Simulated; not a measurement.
# C6H10: a spread of methods and bases

How do the results and run time of C6H10 respond when the settings are drawn wide?

Program: an electronic-structure code, Gaussian basis. Level of theory: the settings change from run to run. These are calculated values, not measurements.

## 1. The molecule

An earlier PBE0-D4 in a triple-zeta def2 set relaxation fixed the geometry.

16 atoms, charge 0, spin multiplicity 1.

Atoms are counted from 1 here; the program's logs count them from 0.

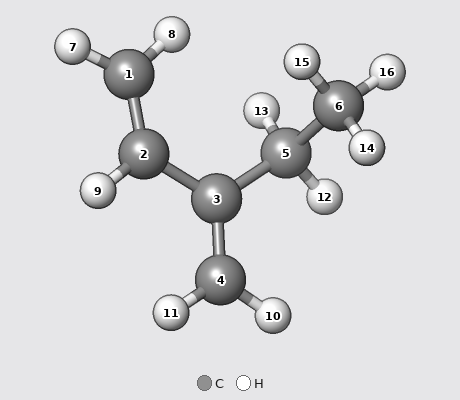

The geometry (carbon grey, hydrogen white); atoms are numbered from 1 in the order of the file.

As a file:

```
C    -0.6224   -2.0484   -0.3018
C     0.5198   -1.4340    0.0003
C     0.7952   -0.0062   -0.1340
C     2.0216    0.4511    0.1357
C    -0.3078    0.9224   -0.5547
C    -1.2918    1.2254    0.5721
H    -0.7285   -3.1196   -0.1814
H    -1.4856   -1.5134   -0.6811
H     1.3492   -2.0302    0.3743
H     2.2712    1.5013    0.0339
H     2.8114   -0.2154    0.4649
H     0.1353    1.8564   -0.9090
H    -0.8446    0.4920   -1.4065
H    -0.7829    1.7207    1.4019
H    -1.7490    0.3144    0.9619
H    -2.0911    1.8834    0.2235
```

## 2. wB97M-V/aug-cc-pVTZ

This run has finite nuclei, high accuracy.

Contents of in.yaml:

```yaml
crystal:
  periodic: [false, false, false]
  atoms:
    - {symbol: C, position_ang: [-0.622422, -2.048412, -0.301821]}
    - {symbol: C, position_ang: [0.519840, -1.433992, 0.000284]}
    - {symbol: C, position_ang: [0.795180, -0.006173, -0.134046]}
    - {symbol: C, position_ang: [2.021607, 0.451089, 0.135726]}
    - {symbol: C, position_ang: [-0.307840, 0.922417, -0.554672]}
    - {symbol: C, position_ang: [-1.291768, 1.225412, 0.572062]}
    - {symbol: H, position_ang: [-0.728500, -3.119572, -0.181387]}
    - {symbol: H, position_ang: [-1.485561, -1.513375, -0.681122]}
    - {symbol: H, position_ang: [1.349159, -2.030240, 0.374327]}
    - {symbol: H, position_ang: [2.271157, 1.501278, 0.033918]}
    - {symbol: H, position_ang: [2.811425, -0.215412, 0.464945]}
    - {symbol: H, position_ang: [0.135325, 1.856449, -0.909039]}
    - {symbol: H, position_ang: [-0.844603, 0.491998, -1.406497]}
    - {symbol: H, position_ang: [-0.782903, 1.720692, 1.401926]}
    - {symbol: H, position_ang: [-1.748968, 0.314408, 0.961921]}
    - {symbol: H, position_ang: [-2.091128, 1.883433, 0.223478]}
basis:
  gaussian: {orbitals: aug-cc-pVTZ, nuclear_model: gaussian}
hamiltonian: {xc: {name: wB97M-V}}
accuracy: high
output: {forces: true}
```

Started as:

```bash
$ dft run in.yaml --threads 2 --pin off --events-out ev --progress --plain --max-ram 22528MiB --backend cuda --devices 0, --max-vram 18GiB
```

Output:

```text
Functional definition: wB97M-V
  name "wB97M-V"
  cite "Mardirossian & Head-Gordon, J. Chem. Phys. 144, 214110 (2016) doi:10.1063/1.4952647"
  cite "Becke, J. Chem. Phys. 107, 8554 (1997) doi:10.1063/1.475007"
  cite "Vydrov & Van Voorhis, J. Chem. Phys. 133, 244103 (2010) doi:10.1063/1.3521275"
  # Of w^i u^j: cxij and so on, Table III.
  parameter omega = 0.3/bohr
  parameter cx = 0.15
  parameter cx01 = 1.007
  parameter cx10 = 0.259
  parameter css00 = 0.443
  parameter css04 = -1.437
  parameter css10 = -4.535
  parameter css20 = -3.390
  parameter css43 = 4.278
  parameter cos00 = 1.000
  parameter cos10 = 1.358
  parameter cos20 = 2.924
  parameter cos21 = -8.812
  parameter cos60 = -1.390
  parameter cos61 = 9.142
  parameter b = 6.0
  parameter c = 0.01
  gx(w, u) = 1 - cx + cx01*u + cx10*w
  gss(w, u) = css00 + css04*u^4 + css10*w + css20*w^2 + css43*w^4*u^3
  gos(w, u) = cos00 + cos10*w + (cos20 + cos21*u)*w^2 + (cos60 + cos61*u)*w^6
  exchange = spin_sum(e_x_unif_sr(omega)*gx(b97_w, b97_u_x)) + cx*exact_x_sr(omega) + exact_x_lr(omega)
  correlation = spin_sum(e_c_pw_mod_same_spin*gss(b97_w, b97_u_same))
      + integral(e_c_pw_mod_opposite_spin*gos(b97_w_opposite, b97_u_opposite)) + vv10(b, c)
7535 factors; integrals over basis functions are off by at most 2.9e-9 eV
928 factors; integrals over basis functions are off by at most 2.5e-9 eV
mean field evaluation 1: about -6374.5438 eV, gradient 6.0e1 eV
mean field evaluation 2: about -6378.5506 eV, gradient 4.3e1 eV
mean field evaluation 4: about -6382.8799 eV, gradient 2.7e0 eV
mean field evaluation 8: about -6383.0559 eV, gradient 1.0e-1 eV
mean field evaluation 16: about -6383.0559 eV, gradient 1.1e-4 eV
mean field -6383.05593053 eV, -234.5729788562 hartree, gradient 5.9e-8 eV, S^2 0.000000; 0 other end points of the search recorded, 0 dependent functions left out
the calculation of the forces begins
reference -6383.05594000 eV, -234.5729792044 hartree; 23, 23 occupied and 483, 483 virtual orbitals, 7535 factors
Total energy: -6383.05594000 eV, -234.5729792044 hartree
Atom 0 at    -0.622422    -2.048412    -0.301821 Å, force     0.044208     0.028475     0.006013 eV/Å
Atom 1 at     0.519840    -1.433992     0.000284 Å, force    -0.108924    -0.457734     0.041329 eV/Å
Atom 2 at     0.795180    -0.006173    -0.134046 Å, force     0.330706     0.322692     0.044521 eV/Å
Atom 3 at     2.021607     0.451089     0.135726 Å, force    -0.076774    -0.035408    -0.013714 eV/Å
Atom 4 at    -0.307840     0.922417    -0.554672 Å, force    -0.044136     0.102551    -0.237562 eV/Å
Atom 5 at    -1.291768     1.225412     0.572062 Å, force    -0.136251     0.042494     0.150288 eV/Å
Atom 6 at    -0.728500    -3.119572    -0.181387 Å, force     0.022757     0.092642    -0.004371 eV/Å
Atom 7 at    -1.485561    -1.513375    -0.681122 Å, force     0.069038    -0.026508     0.033514 eV/Å
Atom 8 at     1.349159    -2.030240     0.374327 Å, force    -0.076281     0.037115    -0.029922 eV/Å
Atom 9 at     2.271157     1.501278     0.033918 Å, force    -0.034960    -0.079209     0.003063 eV/Å
Atom 10 at     2.811425    -0.215412     0.464945 Å, force    -0.070253     0.043149    -0.027185 eV/Å
Atom 11 at     0.135325     1.856449    -0.909039 Å, force    -0.031545    -0.074583     0.030634 eV/Å
Atom 12 at    -0.844603     0.491998    -1.406497 Å, force     0.045421     0.037974     0.065581 eV/Å
Atom 13 at    -0.782903     1.720692     1.401926 Å, force    -0.031170    -0.037305    -0.064295 eV/Å
Atom 14 at    -1.748968     0.314408     0.961921 Å, force     0.033257     0.060005    -0.029823 eV/Å
Atom 15 at    -2.091128     1.883433     0.223478 Å, force     0.064907    -0.056352     0.031932 eV/Å
Dipole moment:    -0.043816     0.041670    -0.007905 e Å
```

Run time: 35 s. Hardware: 1 × H100 (card shared with other runs) with 2 threads of AMD EPYC 7R13, shared host; peak host memory 2.2 GiB.

Largest force 0.472 eV/Å, dipole 0.29 D.

## 3. wB97M-V/aug-cc-pVDZ

This run has atoms shaken by 0.08 Å, relativity set to none.

Contents of in.yaml:

```yaml
crystal:
  periodic: [false, false, false]
  atoms:
    - {symbol: C, position_ang: [-0.669153, -2.068656, -0.331631]}
    - {symbol: C, position_ang: [0.694995, -1.451459, 0.113788]}
    - {symbol: C, position_ang: [0.787205, -0.050431, -0.172965]}
    - {symbol: C, position_ang: [2.071355, 0.453766, 0.198357]}
    - {symbol: C, position_ang: [-0.302666, 1.019215, -0.479746]}
    - {symbol: C, position_ang: [-1.308923, 1.151788, 0.574194]}
    - {symbol: H, position_ang: [-0.658357, -3.054097, -0.149429]}
    - {symbol: H, position_ang: [-1.540517, -1.425844, -0.745896]}
    - {symbol: H, position_ang: [1.478349, -2.079518, 0.361841]}
    - {symbol: H, position_ang: [2.389329, 1.575716, 0.004355]}
    - {symbol: H, position_ang: [2.935345, -0.254503, 0.391484]}
    - {symbol: H, position_ang: [0.031119, 1.898895, -1.010832]}
    - {symbol: H, position_ang: [-0.756126, 0.535105, -1.430495]}
    - {symbol: H, position_ang: [-0.732978, 1.682249, 1.347635]}
    - {symbol: H, position_ang: [-1.759147, 0.302159, 0.993185]}
    - {symbol: H, position_ang: [-2.042502, 1.936094, 0.171903]}
basis:
  gaussian: {orbitals: aug-cc-pVDZ}
hamiltonian: {xc: {name: wB97M-V}, pseudopotentials: {relativity: none}}
output: {forces: true}
```

Started as:

```bash
$ dft run in.yaml --threads 2 --pin off --events-out ev --progress --plain --max-ram 22528MiB --backend cpu
```

Output:

```text
Functional definition: wB97M-V
  name "wB97M-V"
  cite "Mardirossian & Head-Gordon, J. Chem. Phys. 144, 214110 (2016) doi:10.1063/1.4952647"
  cite "Becke, J. Chem. Phys. 107, 8554 (1997) doi:10.1063/1.475007"
  cite "Vydrov & Van Voorhis, J. Chem. Phys. 133, 244103 (2010) doi:10.1063/1.3521275"
  # Of w^i u^j: cxij and so on, Table III.
  parameter omega = 0.3/bohr
  parameter cx = 0.15
  parameter cx01 = 1.007
  parameter cx10 = 0.259
  parameter css00 = 0.443
  parameter css04 = -1.437
  parameter css10 = -4.535
  parameter css20 = -3.390
  parameter css43 = 4.278
  parameter cos00 = 1.000
  parameter cos10 = 1.358
  parameter cos20 = 2.924
  parameter cos21 = -8.812
  parameter cos60 = -1.390
  parameter cos61 = 9.142
  parameter b = 6.0
  parameter c = 0.01
  gx(w, u) = 1 - cx + cx01*u + cx10*w
  gss(w, u) = css00 + css04*u^4 + css10*w + css20*w^2 + css43*w^4*u^3
  gos(w, u) = cos00 + cos10*w + (cos20 + cos21*u)*w^2 + (cos60 + cos61*u)*w^6
  exchange = spin_sum(e_x_unif_sr(omega)*gx(b97_w, b97_u_x)) + cx*exact_x_sr(omega) + exact_x_lr(omega)
  correlation = spin_sum(e_c_pw_mod_same_spin*gss(b97_w, b97_u_same))
      + integral(e_c_pw_mod_opposite_spin*gos(b97_w_opposite, b97_u_opposite)) + vv10(b, c)
2032 factors; their error is unknown
1048 factors; integrals over basis functions are off by at most 1.2e-6 eV
mean field evaluation 1: about -6371.2584 eV, gradient 5.2e1 eV
mean field evaluation 2: about -6374.6956 eV, gradient 3.8e1 eV
mean field evaluation 4: about -6378.4309 eV, gradient 2.6e0 eV
mean field evaluation 8: about -6378.4581 eV, gradient 7.1e-2 eV
mean field evaluation 16: about -6378.4279 eV, gradient 2.4e-4 eV
mean field -6378.42793267 eV, -234.4029030717 hartree, gradient 8.4e-5 eV, S^2 0.000000; 0 other end points of the search recorded, 0 dependent functions left out
the calculation of the forces begins
reference -6378.42807568 eV, -234.4029083275 hartree; 23, 23 occupied and 205, 205 virtual orbitals, 2032 factors
Total energy: -6378.42807568 eV, -234.4029083275 hartree
Atom 0 at    -0.669153    -2.068656    -0.331631 Å, force     5.391371     6.629365     1.316544 eV/Å
Atom 1 at     0.694995    -1.451459     0.113788 Å, force   -10.170060    -1.056982    -4.283913 eV/Å
Atom 2 at     0.787205    -0.050431    -0.172965 Å, force     5.080751     3.850294     2.612635 eV/Å
Atom 3 at     2.071355     0.453766     0.198357 Å, force    -0.819748     0.646126    -2.038919 eV/Å
Atom 4 at    -0.302666     1.019215    -0.479746 Å, force     0.247711    -4.978447    -3.934170 eV/Å
Atom 5 at    -1.308923     1.151788     0.574194 Å, force    -0.222220     4.369256     0.056589 eV/Å
Atom 6 at    -0.658357    -3.054097    -0.149429 Å, force    -0.877521    -4.023425     0.315671 eV/Å
Atom 7 at    -1.540517    -1.425844    -0.745896 Å, force     1.680236    -1.354012     0.867001 eV/Å
Atom 8 at     1.478349    -2.079518     0.361841 Å, force     1.688134    -1.106504     0.799520 eV/Å
Atom 9 at     2.389329     1.575716     0.004355 Å, force    -0.809295    -2.234571     0.582317 eV/Å
Atom 10 at     2.935345    -0.254503     0.391484 Å, force    -1.065563     0.796834     0.053960 eV/Å
Atom 11 at     0.031119     1.898895    -1.010832 Å, force     0.821561     0.780449     0.843704 eV/Å
Atom 12 at    -0.756126     0.535105    -1.430495 Å, force    -0.100281     0.396174     1.090575 eV/Å
Atom 13 at    -0.732978     1.682249     1.347635 Å, force    -0.512966    -0.057053     0.604248 eV/Å
Atom 14 at    -1.759147     0.302159     0.993185 Å, force    -0.685128    -1.458344     0.261155 eV/Å
Atom 15 at    -2.042502     1.936094     0.171903 Å, force     0.353021    -1.199158     0.853083 eV/Å
Dipole moment:    -0.033984     0.067443    -0.042766 e Å
```

Run time: 24 s. Hardware: 2 threads of AMD EPYC 7R13, shared host; peak memory 1.2 GiB.

Largest force 11.086 eV/Å, dipole 0.42 D.

## 4. SPW92/cc-pVTZ-DK

Set apart from the defaults: a point charge of 1.00 e beside it.

Contents of in.yaml:

```yaml
crystal:
  periodic: [false, false, false]
  atoms:
    - {symbol: C, position_ang: [-0.622422, -2.048412, -0.301821]}
    - {symbol: C, position_ang: [0.519840, -1.433992, 0.000284]}
    - {symbol: C, position_ang: [0.795180, -0.006173, -0.134046]}
    - {symbol: C, position_ang: [2.021607, 0.451089, 0.135726]}
    - {symbol: C, position_ang: [-0.307840, 0.922417, -0.554672]}
    - {symbol: C, position_ang: [-1.291768, 1.225412, 0.572062]}
    - {symbol: H, position_ang: [-0.728500, -3.119572, -0.181387]}
    - {symbol: H, position_ang: [-1.485561, -1.513375, -0.681122]}
    - {symbol: H, position_ang: [1.349159, -2.030240, 0.374327]}
    - {symbol: H, position_ang: [2.271157, 1.501278, 0.033918]}
    - {symbol: H, position_ang: [2.811425, -0.215412, 0.464945]}
    - {symbol: H, position_ang: [0.135325, 1.856449, -0.909039]}
    - {symbol: H, position_ang: [-0.844603, 0.491998, -1.406497]}
    - {symbol: H, position_ang: [-0.782903, 1.720692, 1.401926]}
    - {symbol: H, position_ang: [-1.748968, 0.314408, 0.961921]}
    - {symbol: H, position_ang: [-2.091128, 1.883433, 0.223478]}
basis:
  gaussian: {orbitals: cc-pVTZ-DK, point_charges: [{charge: 1.00, position_ang: [7.575, 0.787, -0.366]}]}
hamiltonian: {xc: {name: SPW92}}
```

Started as:

```bash
$ dft run in.yaml --threads 2 --pin off --events-out ev --progress --plain --max-ram 22528MiB --backend cuda --devices 0, --max-vram 18GiB
```

Output:

```text
Functional definition: SPW92
  name "SPW92"
  cite "Dirac, Proc. Camb. Phil. Soc. 26, 376 (1930) doi:10.1017/S0305004100016108"
  cite "Slater, Phys. Rev. 81, 385 (1951) doi:10.1103/PhysRev.81.385"
  cite "Perdew & Wang, Phys. Rev. B 45, 13244 (1992) doi:10.1103/PhysRevB.45.13244"
  exchange = slater_x
  correlation = pw_c
1590 factors; their error is unknown
mean field evaluation 1: about -6308.1198 eV, gradient 9.2e1 eV
mean field evaluation 2: about -6277.8919 eV, gradient 1.4e2 eV
mean field evaluation 4: about -6327.5686 eV, gradient 2.0e1 eV
mean field evaluation 8: about -6328.4729 eV, gradient 3.3e-1 eV
mean field evaluation 16: about -6328.4402 eV, gradient 8.9e-4 eV
mean field -6328.44024062 eV, -232.5658892720 hartree, gradient 5.0e-5 eV, S^2 0.000000; 0 other end points of the search recorded, 0 dependent functions left out
reference -6328.44028217 eV, -232.5658907988 hartree; 23, 23 occupied and 297, 297 virtual orbitals, 1590 factors
Total energy: -6328.44028217 eV, -232.5658907988 hartree
Relativity: scalar
```

Wall time 2.8 s (1 × H100 (card shared with other runs) with 2 threads of AMD EPYC 7R13, shared host); peak host memory 0.85 GiB.

## 5. B3LYP/6-31G

Set apart from the defaults: coordinates scaled by 1.25, high accuracy.

Contents of in.yaml:

```yaml
crystal:
  periodic: [false, false, false]
  atoms:
    - {symbol: C, position_ang: [-0.778028, -2.560516, -0.377277]}
    - {symbol: C, position_ang: [0.649801, -1.792490, 0.000355]}
    - {symbol: C, position_ang: [0.993975, -0.007716, -0.167558]}
    - {symbol: C, position_ang: [2.527009, 0.563861, 0.169657]}
    - {symbol: C, position_ang: [-0.384800, 1.153021, -0.693340]}
    - {symbol: C, position_ang: [-1.614710, 1.531765, 0.715077]}
    - {symbol: H, position_ang: [-0.910625, -3.899465, -0.226733]}
    - {symbol: H, position_ang: [-1.856951, -1.891718, -0.851403]}
    - {symbol: H, position_ang: [1.686449, -2.537800, 0.467909]}
    - {symbol: H, position_ang: [2.838946, 1.876598, 0.042397]}
    - {symbol: H, position_ang: [3.514281, -0.269265, 0.581181]}
    - {symbol: H, position_ang: [0.169156, 2.320561, -1.136299]}
    - {symbol: H, position_ang: [-1.055754, 0.614997, -1.758122]}
    - {symbol: H, position_ang: [-0.978629, 2.150865, 1.752408]}
    - {symbol: H, position_ang: [-2.186210, 0.393010, 1.202401]}
    - {symbol: H, position_ang: [-2.613910, 2.354291, 0.279347]}
basis:
  gaussian: {orbitals: 6-31G}
hamiltonian: {xc: {name: B3LYP}}
accuracy: high
output: {forces: true}
```

Started as:

```bash
$ dft run in.yaml --threads 2 --pin off --events-out ev --progress --plain --max-ram 22528MiB --backend cpu
```

Output:

```text
Functional definition: B3LYP
  name "B3LYP"
  cite "Stephens, Devlin, Chabalowski & Frisch, J. Phys. Chem. 98, 11623 (1994) doi:10.1021/j100096a001"
  cite "Becke, Phys. Rev. A 38, 3098 (1988) doi:10.1103/PhysRevA.38.3098"
  cite "Lee, Yang & Parr, Phys. Rev. B 37, 785 (1988) doi:10.1103/PhysRevB.37.785"
  cite "Vosko, Wilk & Nusair, Can. J. Phys. 58, 1200 (1980) doi:10.1139/p80-159"
  parameter a0 = 0.2
  parameter ax = 0.72
  parameter ac = 0.81
  exchange = (1 - a0 - ax)*slater_x + ax*b88_x + a0*exact_x
  correlation = (1 - ac)*vwn_rpa_c + ac*lyp_c
2048 factors; integrals over basis functions are off by at most 6.3e-9 eV
mean field evaluation 1: about -6363.9804 eV, gradient 3.5e1 eV
mean field evaluation 2: about -6360.4303 eV, gradient 4.8e1 eV
mean field evaluation 4: about -6367.6165 eV, gradient 3.2e0 eV
mean field evaluation 8: about -6367.7666 eV, gradient 5.1e-1 eV
mean field evaluation 16: about -6367.7674 eV, gradient 3.2e-5 eV
mean field -6367.76735980 eV, -234.0111342449 hartree, gradient 7.5e-8 eV, S^2 0.000000; 0 other end points of the search recorded, 0 dependent functions left out
the calculation of the forces begins
reference -6367.76741250 eV, -234.0111361817 hartree; 23, 23 occupied and 51, 51 virtual orbitals, 2048 factors
Total energy: -6367.76741250 eV, -234.0111361817 hartree
Atom 0 at    -0.778028    -2.560516    -0.377277 Å, force     2.818295     1.704690     0.701580 eV/Å
Atom 1 at     0.649801    -1.792490     0.000355 Å, force    -2.545977    -1.492340    -0.697439 eV/Å
Atom 2 at     0.993975    -0.007716    -0.167558 Å, force     3.091409     0.630571     0.855097 eV/Å
Atom 3 at     2.527009     0.563861     0.169657 Å, force    -3.019567    -1.198079    -0.634042 eV/Å
Atom 4 at    -0.384800     1.153021    -0.693340 Å, force     0.026234     0.330158    -0.763077 eV/Å
Atom 5 at    -1.614710     1.531765     0.715077 Å, force    -0.425315     0.110363     0.793150 eV/Å
Atom 6 at    -0.910625    -3.899465    -0.226733 Å, force     0.611698     4.616183    -0.460082 eV/Å
Atom 7 at    -1.856951    -1.891718    -0.851403 Å, force     3.814775    -2.199021     1.652505 eV/Å
Atom 8 at     1.686449    -2.537800     0.467909 Å, force    -3.503404     2.514094    -1.590106 eV/Å
Atom 9 at     2.838946     1.876598     0.042397 Å, force    -1.223599    -4.515578     0.407129 eV/Å
Atom 10 at     3.514281    -0.269265     0.581181 Å, force    -3.466501     2.769954    -1.441680 eV/Å
Atom 11 at     0.169156     2.320561    -1.136299 Å, force    -1.710464    -3.813778     1.588408 eV/Å
Atom 12 at    -1.055754     0.614997    -1.758122 Å, force     2.185828     1.603910     3.566706 eV/Å
Atom 13 at    -0.978629     2.150865     1.752408 Å, force    -1.977388    -2.051913    -3.505432 eV/Å
Atom 14 at    -2.186210     0.393010     1.202401 Å, force     1.988057     3.672273    -1.731025 eV/Å
Atom 15 at    -2.613910     2.354291     0.279347 Å, force     3.335919    -2.681484     1.258308 eV/Å
Dipole moment:    -0.056533     0.053568     0.005125 e Å
```

Run time: 6 s. Hardware: 2 threads of AMD EPYC 7R13, shared host; peak memory 0.67 GiB.

Largest force 4.703 eV/Å, dipole 0.37 D.

## 6. r2SCAN50/cc-pVTZ

This run has high accuracy.

Contents of in.yaml:

```yaml
crystal:
  periodic: [false, false, false]
  atoms:
    - {symbol: C, position_ang: [-0.622422, -2.048412, -0.301821]}
    - {symbol: C, position_ang: [0.519840, -1.433992, 0.000284]}
    - {symbol: C, position_ang: [0.795180, -0.006173, -0.134046]}
    - {symbol: C, position_ang: [2.021607, 0.451089, 0.135726]}
    - {symbol: C, position_ang: [-0.307840, 0.922417, -0.554672]}
    - {symbol: C, position_ang: [-1.291768, 1.225412, 0.572062]}
    - {symbol: H, position_ang: [-0.728500, -3.119572, -0.181387]}
    - {symbol: H, position_ang: [-1.485561, -1.513375, -0.681122]}
    - {symbol: H, position_ang: [1.349159, -2.030240, 0.374327]}
    - {symbol: H, position_ang: [2.271157, 1.501278, 0.033918]}
    - {symbol: H, position_ang: [2.811425, -0.215412, 0.464945]}
    - {symbol: H, position_ang: [0.135325, 1.856449, -0.909039]}
    - {symbol: H, position_ang: [-0.844603, 0.491998, -1.406497]}
    - {symbol: H, position_ang: [-0.782903, 1.720692, 1.401926]}
    - {symbol: H, position_ang: [-1.748968, 0.314408, 0.961921]}
    - {symbol: H, position_ang: [-2.091128, 1.883433, 0.223478]}
basis:
  gaussian: {orbitals: cc-pVTZ}
hamiltonian: {xc: {name: r2SCAN50}}
accuracy: high
```

Started as:

```bash
$ dft run in.yaml --threads 2 --pin off --events-out ev --progress --plain --max-ram 22528MiB --backend cuda --devices 0, --max-vram 18GiB
```

Output:

```text
Functional definition: r2SCAN50
  name "r2SCAN50"
  cite "Bursch, Neugebauer, Ehlert & Grimme, J. Chem. Phys. 156, 134105 (2022) doi:10.1063/5.0086040"
  cite "Furness, Kaplan, Ning, Perdew & Sun, J. Phys. Chem. Lett. 11, 8208 (2020) doi:10.1021/acs.jpclett.0c02405"
  cite "Furness, Kaplan, Ning, Perdew & Sun, J. Phys. Chem. Lett. 11, 9248 (2020) doi:10.1021/acs.jpclett.0c03077"
  parent r2scan
  parameter a = 0.5
  parameter k0 = 0.174
  parameter k1 = 0.065
  parameter a1 = 4.9479
  exchange = (1 - a)*r2scan_x(k0 = k0, k1 = k1, a1 = a1) + a*exact_x
  correlation = r2scan_c
5867 factors; integrals over basis functions are off by at most 1.6e-8 eV
mean field evaluation 1: about -6374.5342 eV, gradient 5.3e1 eV
mean field evaluation 2: about -6377.3969 eV, gradient 4.0e1 eV
mean field evaluation 4: about -6381.1970 eV, gradient 2.8e0 eV
mean field evaluation 8: about -6381.3741 eV, gradient 1.1e-1 eV
mean field evaluation 16: about -6381.3741 eV, gradient 9.6e-5 eV
mean field -6381.37412226 eV, -234.5111735422 hartree, gradient 6.1e-8 eV, S^2 0.000000; 0 other end points of the search recorded, 0 dependent functions left out
reference -6381.37412286 eV, -234.5111735645 hartree; 23, 23 occupied and 297, 297 virtual orbitals, 5867 factors
Total energy: -6381.37412286 eV, -234.5111735645 hartree
```

Wall time 12 s (1 × H100 (card shared with other runs) with 2 threads of AMD EPYC 7R13, shared host); peak host memory 1.5 GiB.

(Part 1 of 2 ends here.)
